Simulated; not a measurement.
**Geometry relaxation, with input and output: C₃H₅FZn**

- system: C₃H₅FZn, SMILES CC(F)=[CH][ZnH]
- method: RKS PBE-D4/def2-SVP

The geometry: force-field start. Figures and captions count atoms from 1; the log counts them from 0 in places.

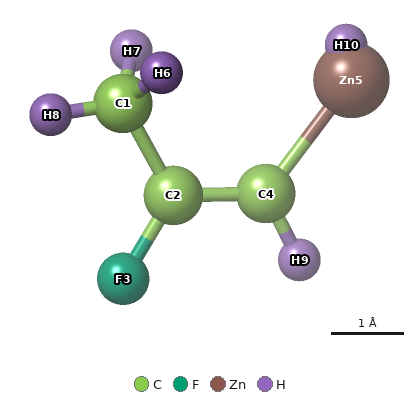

The input geometry (ball-and-stick view, seen at a tilt; atoms are numbered from 1 in the order of the input). Sticks mark near contacts.

The input:
```yaml
crystal:
  periodic: [false, false, false]
  atoms:
    - {symbol: C, position_ang: [0.723300, -0.607500, 0.883700]}
    - {symbol: C, position_ang: [-0.381300, -0.786100, -0.168200]}
    - {symbol: F, position_ang: [-0.929200, -2.024300, -0.367200]}
    - {symbol: C, position_ang: [-0.734800, 0.244700, -0.915700]}
    - {symbol: Zn, position_ang: [-0.116500, 2.141000, -0.757400]}
    - {symbol: H, position_ang: [1.603000, -0.165200, 0.395100]}
    - {symbol: H, position_ang: [0.343800, 0.174500, 1.627800]}
    - {symbol: H, position_ang: [0.942000, -1.502000, 1.380200]}
    - {symbol: H, position_ang: [-1.568200, 0.099000, -1.626100]}
    - {symbol: H, position_ang: [0.200900, 2.374800, -0.449100]}
basis:
  gaussian: {orbitals: def2-SVP}
hamiltonian: {xc: pbe, dispersion: d4}
relax: {f_tol: 0.03, max_steps: 200}
```

Machine: 4 threads of Arm Neoverse V1, 23 GiB of memory available, shared host.

Run as:
```bash
dft run in.yaml --threads 4 --pin off --events-out ev --progress --plain --max-ram 10444MiB
```

The program's output:
```
Functional definition: PBE
  name "PBE"
  cite "Perdew, Burke & Ernzerhof, Phys. Rev. Lett. 77, 3865 (1996) doi:10.1103/PhysRevLett.77.3865"
  parent pbe
  parameter kappa = 0.804
  parameter beta = 0.06672455060314922
  exchange = pbe_x(kappa = kappa, mu = beta*pi^2/3)
  correlation = pbe_c(beta = beta)
1270 factors; their error is unknown
mean field evaluation 1: about -54222.4497 eV, gradient 6.9e1 eV
mean field evaluation 2: about -54171.7792 eV, gradient 1.3e2 eV
mean field evaluation 4: about -54233.2932 eV, gradient 2.1e1 eV
mean field evaluation 8: about -54234.3901 eV, gradient 3.7e-1 eV
mean field evaluation 16: about -54234.3205 eV, gradient 3.7e-4 eV
mean field -54234.32051155 eV, -1993.0745174567 hartree, gradient 4.8e-5 eV, S^2 0.000000; 0 other end points of the search recorded, 0 dependent functions left out
the calculation of the forces begins
reference -54234.32055398 eV, -1993.0745190159 hartree; 31, 31 occupied and 81, 81 virtual orbitals, 1270 factors
relax step   1: F+E_penalty+E_count = -54234.55203891 eV  Δ(F+E_penalty+E_count) = +0.000e0 eV  max|allowed force component| = 2.471e2 eV/Å  Δτ_max = 0.0000 Å  (30 SCF iters, accepted)
these checks for a lower state are left out or cut short: starts, cluster_reference, orbital_swaps, neighbouring_geometries, increment
1270 factors; their error is unknown
mean field -54292.12846979 eV, -1995.1989207384 hartree, gradient 9.5e-6 eV, S^2 0.000000; 0 other end points of the search recorded, 0 dependent functions left out
[... from here on the field's lines of each further geometry are left out, up to the last ...]
relax step   2: F+E_penalty+E_count = -54292.33939072 eV  Δ(F+E_penalty+E_count) = -5.779e1 eV  max|allowed force component| = 2.956e1 eV/Å  Δτ_max = 0.1950 Å  (36 SCF iters, accepted)
relax step   3: F+E_penalty+E_count = -54296.39661376 eV  Δ(F+E_penalty+E_count) = -4.057e0 eV  max|allowed force component| = 1.904e1 eV/Å  Δτ_max = 0.1930 Å  (37 SCF iters, accepted)
relax step   4: F+E_penalty+E_count = -54300.12160583 eV  Δ(F+E_penalty+E_count) = -3.725e0 eV  max|allowed force component| = 1.063e1 eV/Å  Δτ_max = 0.1946 Å  (37 SCF iters, accepted)
relax step   5: F+E_penalty+E_count = -54301.99477258 eV  Δ(F+E_penalty+E_count) = -1.873e0 eV  max|allowed force component| = 3.682e0 eV/Å  Δτ_max = 0.1967 Å  (37 SCF iters, accepted)
relax step   6: F+E_penalty+E_count = -54302.38759616 eV  Δ(F+E_penalty+E_count) = -3.928e-1 eV  max|allowed force component| = 1.359e0 eV/Å  Δτ_max = 0.2000 Å  (31 SCF iters, accepted)
relax step   7: F+E_penalty+E_count = -54302.46333972 eV  Δ(F+E_penalty+E_count) = -7.574e-2 eV  max|allowed force component| = 7.967e-1 eV/Å  Δτ_max = 0.2000 Å  (30 SCF iters, accepted)
relax step   8: F+E_penalty+E_count = -54302.52481988 eV  Δ(F+E_penalty+E_count) = -6.148e-2 eV  max|allowed force component| = 4.569e-1 eV/Å  Δτ_max = 0.2000 Å  (37 SCF iters, accepted)
relax step   9: F+E_penalty+E_count = -54302.55066241 eV  Δ(F+E_penalty+E_count) = -2.584e-2 eV  max|allowed force component| = 4.108e-1 eV/Å  Δτ_max = 0.0977 Å  (30 SCF iters, accepted)
relax step  10: F+E_penalty+E_count = -54302.57384778 eV  Δ(F+E_penalty+E_count) = -2.319e-2 eV  max|allowed force component| = 4.143e-1 eV/Å  Δτ_max = 0.1962 Å  (29 SCF iters, accepted)
relax step  11: F+E_penalty+E_count = -54302.60387844 eV  Δ(F+E_penalty+E_count) = -3.003e-2 eV  max|allowed force component| = 4.345e-1 eV/Å  Δτ_max = 0.1999 Å  (28 SCF iters, accepted)
relax step  12: F+E_penalty+E_count = -54302.59283291 eV  Δ(F+E_penalty+E_count) = +1.105e-2 eV  max|allowed force component| = 8.444e-1 eV/Å  Δτ_max = 0.1165 Å  (30 SCF iters, rejected (line search))
relax step  13: F+E_penalty+E_count = -54302.61405767 eV  Δ(F+E_penalty+E_count) = -1.018e-2 eV  max|allowed force component| = 3.146e-2 eV/Å  Δτ_max = 0.0573 Å  (31 SCF iters, accepted)
relax step  14: F+E_penalty+E_count = -54302.61557503 eV  Δ(F+E_penalty+E_count) = -1.517e-3 eV  max|allowed force component| = 9.766e-2 eV/Å  Δτ_max = 0.0698 Å  (30 SCF iters, accepted)
relax step  15: F+E_penalty+E_count = -54302.61526985 eV  Δ(F+E_penalty+E_count) = +3.052e-4 eV  max|allowed force component| = 1.451e-1 eV/Å  Δτ_max = 0.0407 Å  (30 SCF iters, rejected (line search))
the calculation of the forces begins
reference -54302.42585896 eV, -1995.5773428104 hartree; 31, 31 occupied and 81, 81 virtual orbitals, 1270 factors
relax step  16: F+E_penalty+E_count = -54302.61668613 eV  Δ(F+E_penalty+E_count) = -1.111e-3 eV  max|allowed force component| = 1.718e-2 eV/Å  Δτ_max = 0.0203 Å  (32 SCF iters, accepted)
```

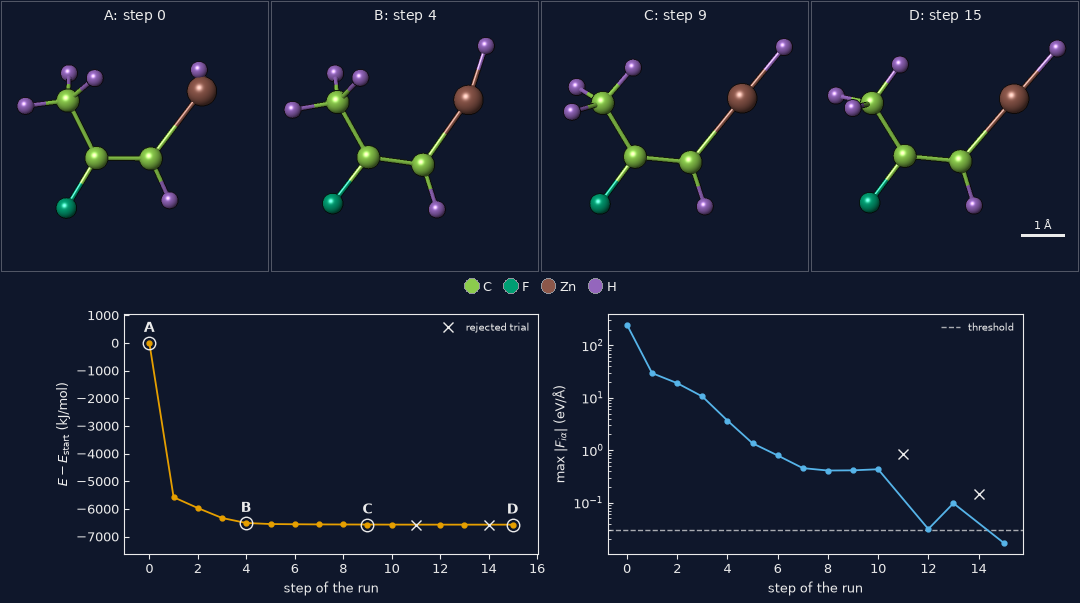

Frames of the relaxation (ball-and-stick view, seen at a tilt) above the curves, on which the letters mark them (the first geometry is step 0 here and step 1 in the log).

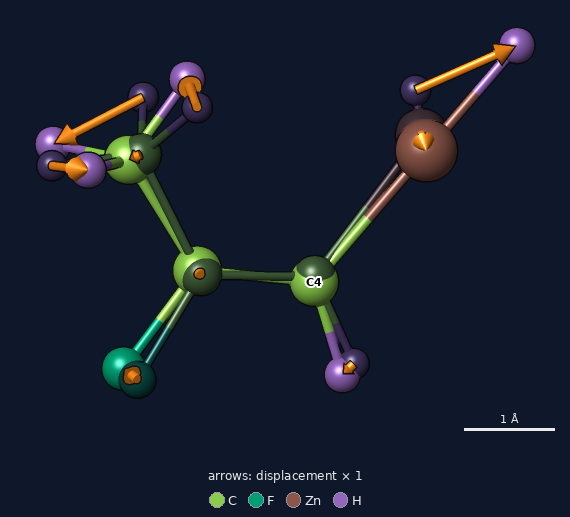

Start (faint) and end (solid) with the displacements as orange arrows, at true length (ball-and-stick view, seen at a tilt). The two geometries are laid on each other by the best rigid fit. The energy falls by 6567.2 kJ/mol in 15 geometry steps. Largest force component: 250 eV/Å at the start, 0.017 eV/Å at the end. The line search rejected the trial steps at points 11, 14 (counted from 0) and went back. The largest move after the best rigid fit is that of H10, 1.24 Å. Largest moves by element: H 1.24 Å, F 0.30 Å, Zn 0.30 Å, C 0.16 Å. Distances before and after: Zn5–H10 0.500 → 1.543 Å, C4–Zn5 2.001 → 1.920 Å, C1–H8 1.046 → 1.111 Å, C1–C2 1.536 → 1.497 Å. Among the angles that change: C4–Zn5–H10 133.4° → 179.8°, C1–C2–C4 119.3° → 129.1°, C1–C2–F3 119.5° → 110.4°. (Atoms are counted from 1 in the order of the input.)

```
1270 factors; their error is unknown
mean field -54302.42581490 eV, -1995.5773411915 hartree, gradient 2.2e-5 eV, S^2 0.000000; 1 other end points of the search recorded, 0 dependent functions left out
the calculation of the forces begins
reference -54302.42585896 eV, -1995.5773428104 hartree; 31, 31 occupied and 81, 81 virtual orbitals, 1270 factors
Total energy: -54302.61673018 eV, -1995.5843571987 hartree
Atom 0 at     0.645608    -0.726524     0.965587 Å, force     0.005777    -0.005391     0.007038 eV/Å
Atom 1 at    -0.419578    -0.746921    -0.085421 Å, force    -0.009253     0.010738    -0.004674 eV/Å
Atom 2 at    -1.027772    -1.966998    -0.121828 Å, force     0.003969    -0.002179     0.001292 eV/Å
Atom 3 at    -0.805183     0.234823    -0.923766 Å, force     0.015505    -0.000769     0.010713 eV/Å
Atom 4 at    -0.035458     1.993561    -0.964020 Å, force    -0.005742    -0.017182     0.000685 eV/Å
Atom 5 at     1.161656     0.251821     1.001822 Å, force    -0.006470    -0.003286    -0.000911 eV/Å
Atom 6 at     0.211210    -0.936238     1.966116 Å, force     0.005303    -0.002382    -0.004362 eV/Å
Atom 7 at     1.399330    -1.518923     0.772061 Å, force    -0.001648     0.004988     0.003343 eV/Å
Atom 8 at    -1.625643    -0.044855    -1.609738 Å, force    -0.014353    -0.000058    -0.011045 eV/Å
Atom 9 at     0.578831     3.409153    -0.997713 Å, force     0.006913     0.015521    -0.002080 eV/Å
Dipole moment:     0.150284     0.106219     0.100604 e Å
```

Trajectory as extended XYZ (Å, eV, eV/Å), 10 of the 16 frames kept, from step=1 to step=16:
```
10
Properties=species:S:1:pos:R:3:forces:R:3 step=1 energy=-54234.55204
C     0.7233   -0.6075    0.8837   -1.8636   1.9325  -0.6319
C    -0.3813   -0.7861   -0.1682    0.8336  -0.3190   0.3223
F    -0.9292   -2.0243   -0.3672    0.4535   0.1508   0.6721
C    -0.7348    0.2447   -0.9157   -1.3539   1.2111  -1.3734
Zn   -0.1165    2.1410   -0.7574  -246.5947 -183.4143 -239.0835
H     1.6030   -0.1652    0.3951    0.3381  -0.1579  -0.0082
H     0.3438    0.1745    1.6278    0.4428  -0.8565  -0.4414
H     0.9420   -1.5020    1.3802    0.6928  -1.8838   1.1657
H    -1.5682    0.0990   -1.6261   -0.0828  -0.4340  -0.1877
H     0.2009    2.3748   -0.4491  247.1343 183.7712 239.5661
10
Properties=species:S:1:pos:R:3:forces:R:3 step=3 energy=-54296.39661
C     0.7169   -0.6299    0.8819   -0.6438   0.6396  -0.3898
C    -0.3533   -0.7558   -0.1986    0.0375   0.1894   0.6504
F    -0.9219   -1.9980   -0.2721    0.3593   0.1762   0.0071
C    -0.8000    0.2624   -0.9514   -1.2672  -0.2925  -1.7066
Zn   -0.2550    2.1070   -0.8786  -17.3896 -18.5775 -15.4120
H     1.6396   -0.2230    0.4288    0.1558  -0.0870   0.0765
H     0.3781    0.1134    1.6474    0.1343  -0.2812  -0.1413
H     0.9250   -1.5747    1.3823    0.1215  -0.5094   0.1776
H    -1.5839   -0.0133   -1.7017    0.1102  -0.3025   0.3879
H     0.3376    2.6609   -0.3351   18.3821  19.0448  16.3503
10
Properties=species:S:1:pos:R:3:forces:R:3 step=4 energy=-54300.12161
C     0.7055   -0.6319    0.8774    0.2042  -0.2464  -0.1778
C    -0.3539   -0.7432   -0.1980   -0.4762   0.1355   0.1917
F    -0.9081   -1.9950   -0.2411    0.2732   0.1435  -0.1118
C    -0.8364    0.2477   -0.9845   -0.5865  -0.6400  -0.9509
Zn   -0.2480    2.0577   -0.8567   -6.6307 -10.2330  -5.1690
H     1.6535   -0.2454    0.4419   -0.0550  -0.0906   0.1064
H     0.3914    0.0865    1.6526   -0.0503   0.1107   0.1906
H     0.9173   -1.6084    1.3811   -0.1530   0.3066  -0.3038
H    -1.6068   -0.0721   -1.7307    0.1619  -0.1130   0.4377
H     0.3686    2.8529   -0.3390    7.3123  10.6267   5.7871
10
Properties=species:S:1:pos:R:3:forces:R:3 step=6 energy=-54302.38760
C     0.6813   -0.6356    0.8821    0.1680  -0.0678   0.1035
C    -0.3721   -0.7627   -0.1900   -0.3768  -0.1804  -0.1232
F    -0.8443   -2.0416   -0.2785    0.1215   0.0108   0.0323
C    -0.8892    0.1988   -0.9843   -0.0267  -0.3455   0.0071
Zn   -0.2177    1.9516   -0.7761   -0.2789  -0.8229  -0.1547
H     1.6184   -0.1823    0.4911   -0.0891  -0.0406   0.0076
H     0.3338    0.0035    1.7210   -0.0194  -0.0303  -0.0088
H     0.9369   -1.6318    1.3073   -0.0750   0.1711  -0.1429
H    -1.6657   -0.1219   -1.7008   -0.0011  -0.0533   0.0679
H     0.5015    3.1709   -0.4689    0.5775   1.3588   0.2113
10
Properties=species:S:1:pos:R:3:forces:R:3 step=8 energy=-54302.52482
C     0.6657   -0.6858    0.9185    0.0017   0.1572  -0.1949
C    -0.3951   -0.7842   -0.1640    0.1948  -0.1256   0.4569
F    -0.9110   -2.0497   -0.1771   -0.1252   0.2231  -0.2257
C    -0.8455    0.1968   -0.9732    0.1320  -0.1671   0.0164
Zn   -0.1163    1.9710   -0.8374   -0.0190  -0.0794  -0.0032
H     1.4858    0.0009    0.5995   -0.2171  -0.0572   0.1929
H     0.2282   -0.3118    1.8798    0.1708  -0.1572  -0.2460
H     1.1197   -1.6850    1.1044   -0.1140   0.1692  -0.0153
H    -1.6442   -0.0752   -1.6855   -0.0390  -0.0442   0.0487
H     0.4958    3.3719   -0.6620    0.0149   0.0811  -0.0300
10
Properties=species:S:1:pos:R:3:forces:R:3 step=9 energy=-54302.55066
C     0.6675   -0.6956    0.9250   -0.0013  -0.0224  -0.2186
C    -0.3806   -0.7896   -0.1647   -0.0559   0.0163   0.4108
F    -0.9438   -2.0358   -0.1854    0.0790   0.2015  -0.0725
C    -0.8258    0.1974   -0.9680    0.0707  -0.0384  -0.0480
Zn   -0.0994    1.9766   -0.8587   -0.0112  -0.0596  -0.0225
H     1.4485    0.0574    0.6688   -0.1759  -0.1203   0.0846
H     0.2138   -0.4057    1.9029    0.0457  -0.1113  -0.1556
H     1.1597   -1.6832    1.0609   -0.0074   0.1402  -0.0039
H    -1.6546   -0.0660   -1.6525    0.0562  -0.0320   0.0477
H     0.4977    3.3934   -0.7251    0.0001   0.0260  -0.0220
10
Properties=species:S:1:pos:R:3:forces:R:3 step=11 energy=-54302.60388
C     0.6540   -0.7248    0.9557   -0.2019   0.0616  -0.1922
C    -0.4141   -0.7504   -0.1074    0.3078  -0.2948   0.4345
F    -1.0280   -1.9651   -0.1392   -0.0229  -0.1112   0.0349
C    -0.7972    0.2229   -0.9452   -0.0594   0.2369  -0.1545
Zn   -0.0364    1.9871   -0.9253   -0.0788   0.0060  -0.0936
H     1.2370    0.2131    0.8891    0.0358   0.0150   0.0667
H     0.2034   -0.7923    1.9702    0.0326  -0.0380  -0.0465
H     1.3477   -1.5841    0.8417   -0.0347   0.0161  -0.0057
H    -1.6233   -0.0769   -1.6156   -0.0099   0.1124  -0.0617
H     0.5399    3.4195   -0.9210    0.0314  -0.0040   0.0180
10
Properties=species:S:1:pos:R:3:forces:R:3 step=13 energy=-54302.61406
C     0.6499   -0.7260    0.9586   -0.0085   0.0089   0.0146
C    -0.4151   -0.7526   -0.0940    0.0254   0.0287  -0.0097
F    -1.0259   -1.9706   -0.1266   -0.0043  -0.0150   0.0147
C    -0.7980    0.2278   -0.9358   -0.0045  -0.0275   0.0064
Zn   -0.0417    1.9928   -0.9522   -0.0112   0.0008   0.0043
H     1.2146    0.2262    0.9340   -0.0163  -0.0137   0.0200
H     0.2074   -0.8495    1.9712    0.0145  -0.0128  -0.0315
H     1.3627   -1.5655    0.8156   -0.0093   0.0152  -0.0073
H    -1.6212   -0.0534   -1.6191    0.0051   0.0184   0.0004
H     0.5504    3.4196   -0.9486    0.0090  -0.0029  -0.0119
10
Properties=species:S:1:pos:R:3:forces:R:3 step=14 energy=-54302.61558
C     0.6464   -0.7267    0.9632    0.0925  -0.0106   0.0852
C    -0.4162   -0.7503   -0.0889   -0.0737   0.0868   0.0108
F    -1.0298   -1.9667   -0.1190    0.0100  -0.0369  -0.0200
C    -0.8044    0.2337   -0.9243    0.0301  -0.0413  -0.0235
Zn   -0.0382    1.9938   -0.9608    0.0077   0.0035   0.0019
H     1.1735    0.2496    0.9855   -0.0463  -0.0951   0.0043
H     0.2082   -0.9185    1.9694    0.0453   0.0126  -0.0977
H     1.3927   -1.5324    0.7798   -0.0510   0.0769   0.0272
H    -1.6218   -0.0468   -1.6146   -0.0127   0.0085   0.0154
H     0.5725    3.4131   -0.9872   -0.0019  -0.0045  -0.0037
10
Properties=species:S:1:pos:R:3:forces:R:3 step=16 energy=-54302.61669
C     0.6456   -0.7265    0.9656    0.0058  -0.0054   0.0070
C    -0.4196   -0.7469   -0.0854   -0.0093   0.0107  -0.0047
F    -1.0278   -1.9670   -0.1218    0.0040  -0.0022   0.0013
C    -0.8052    0.2348   -0.9238    0.0155  -0.0008   0.0107
Zn   -0.0355    1.9936   -0.9640   -0.0057  -0.0172   0.0007
H     1.1617    0.2518    1.0018   -0.0065  -0.0033  -0.0009
H     0.2112   -0.9362    1.9661    0.0053  -0.0024  -0.0044
H     1.3993   -1.5189    0.7721   -0.0016   0.0050   0.0033
H    -1.6256   -0.0449   -1.6097   -0.0144  -0.0001  -0.0110
H     0.5788    3.4092   -0.9977    0.0069   0.0155  -0.0021
```

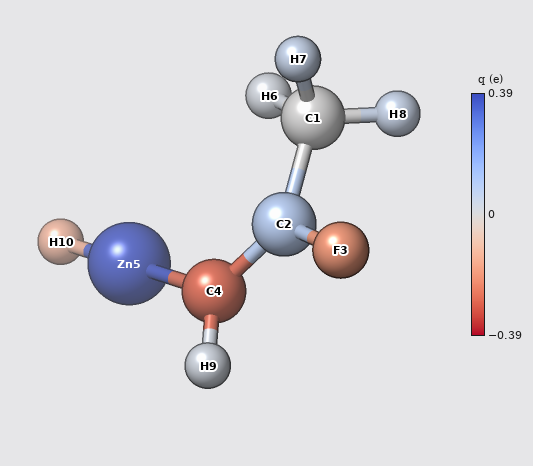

Mulliken charges, as the colour of each atom (ball-and-stick view, seen at a tilt; atoms are numbered from 1 in the order of the input). By element: C −0.27 to +0.09, F −0.18, Zn +0.37 and H −0.15 to +0.05 e.

Results in brief:

```csv
quantity,value
outcome,converged
total energy,−54302.6167 eV
mean-field energy,−54302.4259 eV
dispersion energy,−0.1909 eV
SCF solution under orbital rotations,stable
largest force (length of the vector) at the end,0.019 eV/Å
dipole moment,1.01 D
wall time,25 s (CPU time 89 s)
peak memory,0.17 GiB
```
